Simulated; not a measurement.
# Formation energy and levels of the vacancy V_S in CdS (F-43m)

Wanted: the transition levels of a vacancy in CdS (F-43m), from a cell of 54 host atoms with 1 S taken out.

Program: an electronic-structure code. Level of theory: place-levels on r2SCAN runs: charge-transition levels and formation energies with image-charge correction and potential alignment at the atomic sites; PAW set soft_1. Results are calculated unless marked as measured.

## Step 1: Set-up

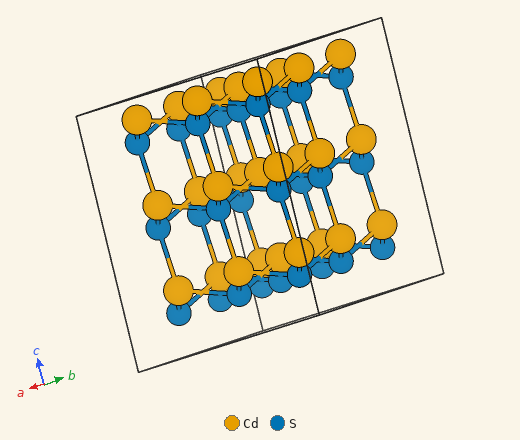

The starting structure, seen slightly off an axis (cadmium orange, sulfur blue).

The cell holds 53 atoms: 27 Cd and 26 S. Its edges and angles: a = 12.471 Å, b = 12.471 Å, c = 12.471 Å, α = 60.0°, β = 60.0°, γ = 60.0°. It derives from CdS (space group F-43m). Nearest the centre at fractional (0.250, 0.583, 0.583): Cd16 at 2.55 Å, Cd32 at 2.55 Å, Cd28 at 2.55 Å, Cd34 at 2.55 Å, S11 at 4.16 Å, S25 at 4.16 Å, S6 at 4.16 Å, S8 at 4.16 Å.

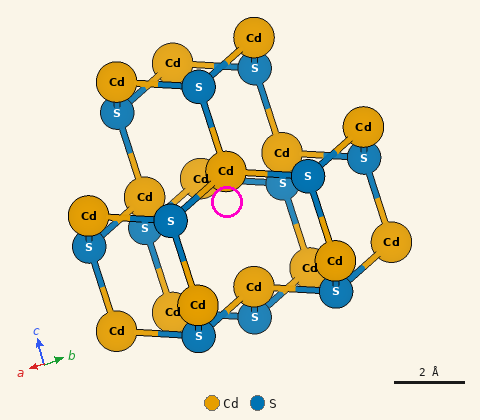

The atoms within 5 Å of the centre. A ring marks the centre wherever it is empty.

Coordinates:

```xyz
53
Lattice="0.0000 8.8180 8.8180 8.8180 0.0000 8.8180 8.8180 8.8180 0.0000" Properties=species:S:1:pos:R:3 pbc="T T T"
Cd    0.0000    0.0000    0.0000
S     4.4090    4.4090    4.4090
Cd    2.9393    2.9393    0.0000
S     7.3484    7.3484    4.4090
Cd    5.8787    5.8787    0.0000
S    10.2877   10.2877    4.4090
Cd    2.9393    0.0000    2.9393
S     7.3484    4.4090    7.3484
Cd    5.8787    2.9393    2.9393
Cd    8.8180    5.8787    2.9393
S    13.2270   10.2877    7.3484
Cd    5.8787    0.0000    5.8787
S    10.2877    4.4090   10.2877
Cd    8.8180    2.9393    5.8787
S    13.2270    7.3484   10.2877
Cd   11.7574    5.8787    5.8787
S    16.1664   10.2877   10.2877
Cd    0.0000    2.9393    2.9393
S     4.4090    7.3484    7.3484
Cd    2.9393    5.8787    2.9393
S     7.3484   10.2877    7.3484
Cd    5.8787    8.8180    2.9393
S    10.2877   13.2270    7.3484
Cd    2.9393    2.9393    5.8787
S     7.3484    7.3484   10.2877
Cd    5.8787    5.8787    5.8787
S    10.2877   10.2877   10.2877
Cd    8.8180    8.8180    5.8787
S    13.2270   13.2270   10.2877
Cd    5.8787    2.9393    8.8180
S    10.2877    7.3484   13.2270
Cd    8.8180    5.8787    8.8180
S    13.2270   10.2877   13.2270
Cd   11.7574    8.8180    8.8180
S    16.1664   13.2270   13.2270
Cd    0.0000    5.8787    5.8787
S     4.4090   10.2877   10.2877
Cd    2.9393    8.8180    5.8787
S     7.3484   13.2270   10.2877
Cd    5.8787   11.7574    5.8787
S    10.2877   16.1664   10.2877
Cd    2.9393    5.8787    8.8180
S     7.3484   10.2877   13.2270
Cd    5.8787    8.8180    8.8180
S    10.2877   13.2270   13.2270
Cd    8.8180   11.7574    8.8180
S    13.2270   16.1664   13.2270
Cd    5.8787    5.8787   11.7574
S    10.2877   10.2877   16.1664
Cd    8.8180    8.8180   11.7574
S    13.2270   13.2270   16.1664
Cd   11.7574   11.7574   11.7574
S    16.1664   16.1664   16.1664
```

Known beforehand: the electronic dielectric constant, 6.49, and the static one, 10.34, computed on the host (DFPT, PBEsol, on the r2SCAN cell), and a cell off the functional's own equilibrium shifts the ionic part.

The cell's shortest repeat is 12.5 Å.

## Step 2: Charge states

A transition level is the Fermi level at which two charge states cost the same, so each charge needs its own total energy, at its own relaxed structure.

Each atom starts 0.05 Å or so off its site in a random direction: a symmetric start keeps its symmetry, and would miss off-centre moves and Jahn–Teller distortions. Forces are taken at one point at (¼, ¼, ¼). The cell holds 1 electron more than the neutral one, with a uniform background that keeps it neutral on the whole. The electron count is odd, so at least one spin is unpaired; this run locks the moment at 1 μB.

The sampling was tested on the host first: at the k-points planned (1x1x1 shifted 0.25 0.25 0.25) its energy lies 0.033 eV an atom from the dense-mesh value, so the final energies take a denser sampling.

One state's input; the others differ in charge, spin, start and seed, and in occupations where the table says so.

The input, qm1_M1.relax/input.yaml:

```yaml
crystal:
  lattice:
    - [0.0, 2.93934313, 2.93934313]
    - [2.93934313, 0.0, 2.93934313]
    - [2.93934313, 2.93934313, 0.0]
  atoms:
    - { symbol: Cd, position: [0.0, 0.0, 0.0] }
    - { symbol: S, position: [0.75, 0.75, 0.75] }
  supercell: [3, 3, 3]
  defects: [{ vacancy: 9 }]
total_charge: -1
basis:
  ecutwfc: 500
  xc_grid: 2
hamiltonian:
  xc: r2scan
  pseudopotentials: { kind: paw, paw: { folder: soft_1 } }
kpoints:
  mp_grid: { grid: [1, 1, 1], shift: [0.25, 0.25, 0.25] }
magnetization:
  spin_polarized: true
  initial_magnetization: 1
  spin_locking: { lock_magnetization: hard }
scf:
  occupations: { method: fixed }
  max_iter: 80
output:
  forces: true
  charged_corrections: { epsilon: 6.49, static_epsilon: 10.34 }
relax:
  f_tol: 0.02
  max_steps: 80
  random_displacement: { amplitude: 0.05, seed: 3627 }
checkpoint:
  write: "../qm1_M1.relax.run"
  compress: false
  write_wavefunctions: true
  write_every: 100000
```

Run with:

```
$ dft run input.yaml --threads 6 --pin off --max-ram 37683MiB --backend cuda --events-out ev --progress --plain --runs-dir out
```

The relaxed structure is kept and the sampling changed to a 2×2×2 shifted mesh.

The run of this state that the levels use, under r2SCAN:

The input, qm1_M1.point/input.yaml:

```yaml
crystal:
  checkpoint: "../qm1_M1.relax.run"
  host: checkpoint
total_charge: -1
basis:
  ecutwfc: 500
  xc_grid: 2
hamiltonian:
  xc: r2scan
  pseudopotentials: { kind: paw, paw: { folder: soft_1 } }
kpoints:
  mp_grid: { grid: [2, 2, 2], shift: [0.5, 0.5, 0.5] }
magnetization:
  spin_polarized: true
  initial_magnetization: 1
  spin_locking: { lock_magnetization: hard }
scf:
  occupations: { method: fermi_dirac, width: 0.01 }
  max_iter: 80
output:
  forces: true
  eigenvalues: true
  charged_corrections:
    epsilon: 6.49
    static_epsilon: 10.34
    defect_position: [0.25, 0.583333, 0.583333]
  eigenstates: { localisation: true }
  populations: true
  efg: {}
checkpoint:
  read: "../qm1_M1.relax.run"
  write: "../qm1_M1.point.run"
  compress: false
  write_wavefunctions: false
  write_every: 100000
```

Relaxations under r2SCAN at one point at (¼, ¼, ¼); times on 1 × NVIDIA H100 80GB HBM3 with 6 threads of AMD EPYC 7R13 (Zen 3), shared host:

```
charge  moment (μB)  occupations    outcome  steps  largest displacement against the far atoms (Å)   time
    −1            1        fixed  converged      8                                            0.49   21 s
     0            0        fixed  converged      4                                            0.41  8.3 s
    +1            1        fixed  converged      5                                            0.28   15 s
    +2            0        fixed  converged      7                                            0.60   12 s
```

Single points under r2SCAN at a 2×2×2 shifted mesh; times on 1 × NVIDIA H100 80GB HBM3 with 6 threads of AMD EPYC 7R13 (Zen 3), shared host:

```
charge  moment (μB)  occupations    outcome  time
    −1            1  fermi-dirac  converged  26 s
     0            0  fermi-dirac  converged  11 s
    +1            1  fermi-dirac  converged  25 s
    +2            0  fermi-dirac  converged  11 s
```

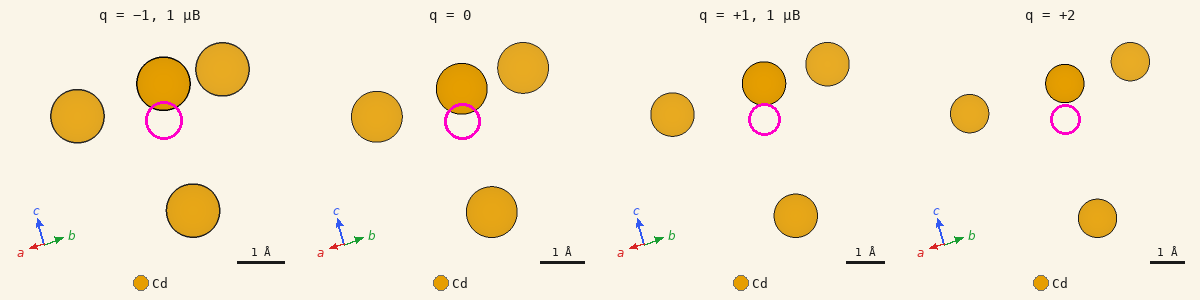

The structures near the centre after relaxation with r2SCAN, by charge. A ring marks the centre wherever it is empty. Bonds to atoms that aren't drawn are left out.

Distances (Å) from the ideal centre to the nearest atoms after relaxation with r2SCAN:

```
charge  moment (μB)       1.       2.       3.       4.      5.      6.
    −1            1  Cd 2.06  Cd 2.06  Cd 2.06  Cd 2.32  S 4.04  S 4.04
     0            0  Cd 2.13  Cd 2.18  Cd 2.21  Cd 2.23  S 4.06  S 4.07
    +1            1  Cd 2.68  Cd 2.70  Cd 2.70  Cd 2.83  S 4.14  S 4.14
    +2            0  Cd 3.14  Cd 3.14  Cd 3.14  Cd 3.15  S 4.17  S 4.17
```

## Step 3: Placing the levels, r2SCAN

A charged cell interacts with its images and the background, and its potential has another zero than the host's. place-levels removes the first by a point-charge model, screened by the static dielectric constant since the ions have relaxed around the charge, and the second by comparing potentials at atoms far from the defect.

The host is a run of the defect-free crystal in the same cutoffs, grids and k-points, so that basis and sampling errors cancel in part in the differences. The host is run in a cell of 2 atoms on a matching mesh. Its band edges are searched through the zone by a band path, so the gap is smaller than, or equal to, that on the mesh. Chemical potentials are energies per atom of S (S12 rings, Pnnm, not the stable S8 form), run with the same functional and cutoff.

The input, levels.point.yaml:

```yaml
host:
  run: host.point.run
states: [qm1_M1.point.run, q0.point.run, qp1_M1.point.run, qp2.point.run]
geometry_from:
  qm1_M1.point.run: qm1_M1.relax.run
  q0.point.run: q0.relax.run
  qp1_M1.point.run: qp1_M1.relax.run
  qp2.point.run: qp2.relax.run
  host.point.run: host.relax.run
chemical_potentials:
  S:
    energy: -905.804739
    dataset: "<sha256 of the dataset>"
epsilon: 6.49
static_epsilon: 10.34
vertical:
  - { from: qm1_M1.point.run, to: qm1_M1.point_neutral.run }
  - { from: qp1_M1.point.run, to: qp1_M1.point_neutral.run }
  - { from: qp2.point.run, to: qp2.point_neutral.run }
```

Run with:

```
$ dft place-levels levels.point.yaml -- --threads 6 --pin off --max-ram 37683MiB
```

Numbers of over 12 decimals in the logs are rounded to 6 here.

What it wrote:

```text
[... repeated set-up lines and file paths are left out, and long positions are rounded to six places ...]
(+2/+1) 1.477 eV above the valence edge, 0.060 eV under the conduction edge; not on the lower envelope
(+1/0) 0.656 eV above the valence edge, 0.881 eV under the conduction edge; not on the lower envelope
(0/-1) 1.540 eV above the valence edge (+2.251 eV without the band-filling correction), in the conduction band
(+2/0) 1.067 eV above the valence edge, 0.470 eV under the conduction edge: charges between them are lowest nowhere
formation energy of charge +2: +1.072 eV with the Fermi level at the valence edge
formation energy of charge +1: +2.549 eV with the Fermi level at the valence edge
formation energy of charge 0: +3.205 eV with the Fermi level at the valence edge
formation energy of charge -1: +4.745 eV with the Fermi level at the valence edge
vertical -1 to 0: no energy, since no alignment is typed
  the change from vertical[0].from (qm1_M1.point.run) to vertical[0].to (qm1_M1.point_neutral.run): by its potential at epsilon 6.49 it stands at 0.261 0.595 0.594, with an rms radius of about 3.8 Å (2.2 2.2 2.2 Å across the planes of the cell's vectors); [...]
vertical +1 to 0: no energy, since no alignment is typed
  the change from vertical[1].from (qp1_M1.point.run) to vertical[1].to (qp1_M1.point_neutral.run): by its potential at epsilon 6.49 it stands at 0.252 0.585 0.585, with an rms radius of about 2.2 Å (1.3 1.3 1.3 Å across the planes of the cell's vectors); [...]
vertical +2 to 0: no energy, since no alignment is typed
  the change from vertical[2].from (qp2.point.run) to vertical[2].to (qp2.point_neutral.run): by its potential at epsilon 6.49 it stands at 0.259 0.593 0.593, with an rms radius of about 4.8 Å (2.8 2.8 2.8 Å across the planes of the cell's vectors); [...]
  edges by r2scan, gap 1.537 eV; the host is sampled to repeats of 24.94 Å
  the defect's cells are sampled to repeats of 24.94 Å, like sampling
  charge +2: -246848.8524 eV with its correction of +0.334 eV, at epsilon 10.34, aligned at sites: -0.1950 eV, mean over 19 atomic sites at or beyond 6.24 Å from the host's site at [0.2501, 0.5834, 0.5834] by the defect at [0.2500, 0.5833, 0.5833], with [...]
  charge +1: -246841.0555 eV with its correction of +0.015 eV, at epsilon 10.34, aligned at sites: -0.1655 eV, mean over 19 atomic sites at or beyond 6.24 Å from the host's site at [0.2501, 0.5834, 0.5834] by the defect at [0.2500, 0.5833, 0.5833], with [...]
  charge 0: +0.000 eV for its dipole among its images, +0.000 omitted
  charge -1: -246825.5086 eV with its correction of +0.275 eV, at epsilon 10.34, aligned at sites: -0.0938 eV, mean over 19 atomic sites at or beyond 6.24 Å from the host's site at [0.2501, 0.5834, 0.5834] by the defect at [0.2500, 0.5833, 0.5833], with [...]
  of states[3] (qp2.point.run): it parts from the run at its places by a charge that spreads by about 2.8 Å along one vector (1.8 Å or more is wide), by its potential at epsilon 6.49, taken for that of held ions (one typed too small widens it), where the cell [...]
  of states[2] (qp1_M1.point.run): its alignment with the host at atomic sites is doubtful: the mean over the far sites moves by -0.0629 eV from their farther parts to their nearer, more than 0.05 eV. [...]
  of states[1] (q0.point.run): its alignment with the host at atomic sites is doubtful: the mean over the far sites moves by -0.0691 eV from their farther parts to their nearer, more than 0.05 eV. [...]
  of states[0] (qm1_M1.point.run): it parts from the run at its places by a charge that spreads by about 2.2 Å along one vector (1.8 Å or more is wide), by its potential at epsilon 6.49, taken for that of held ions (one typed too small widens it), where the [...]
  of vertical[0].from (qm1_M1.point.run): its moments are held at its close (magnetization.spin_locking), by a field of 0.033 eV a Bohr magneton, and its energy and levels are of the state that this holds: a run that lets them go can end lower; [...]
  of vertical[1].from (qp1_M1.point.run): stability_check_not_made
  of vertical[2].from (qp2.point.run): it parts from the run at its places by a charge that spreads by about 2.8 Å along one vector (1.8 Å or more is wide), by its potential at epsilon 6.49, taken for that of held ions (one typed too small widens it), where [...]
```

Wall time 0.43 s (6 threads of AMD EPYC 7R13 (Zen 3), shared host).

(Continued in part 2 of 2.)

[Logs are printed without paths, hosts, clocks, repeated set-up lines and the standing remarks that a program may print on its own settings, such as how far it seeks lower states.]

[Hosts, paths, dates, database ids (printed as entryN), source tags and the programs' standing remarks are cut or masked in the printed files.]

[Where a table of states has a column of steps, it counts the stored structures, which are thinned; the runs took as many ionic steps or more.]

[A defect's name tells the site on which it was built; relaxed atoms can leave that site.]

[For some hosts the program warned that the k-mesh of the response run may be too coarse for force constants and the static dielectric constant; such warnings are not shown here.]
